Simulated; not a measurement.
# Atoms in MnB

MnB, orthorhombic, space group Pnma (No. 62); a = 5.297 Å, b = 2.936 Å and c = 4.023 Å. Cell and atoms were relaxed with LDA.

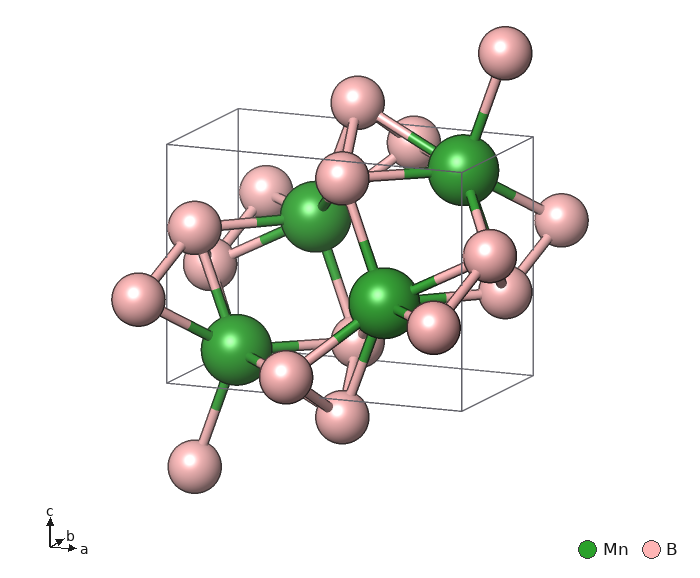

Thin lines mark the conventional cell. Atoms beyond the cell are drawn where they complete the neighbours of those inside.

Around each Mn lie seven B, 2.12–2.17 Å away. Each B is bound to two B and seven Mn. The bonds link all atoms into one three-dimensional net.

With 4 formula units in a cell of 62.6 Å³ the density is 6.98 g/cm³.

Cost of the run (cell relaxation, LDA, spin-polarised, MnB, 8 atoms, k-mesh 6×10×8, cutoff 1306.1 eV): 4.9 min of wall time on 8 threads of Intel Xeon at 2.70GHz, shared host.
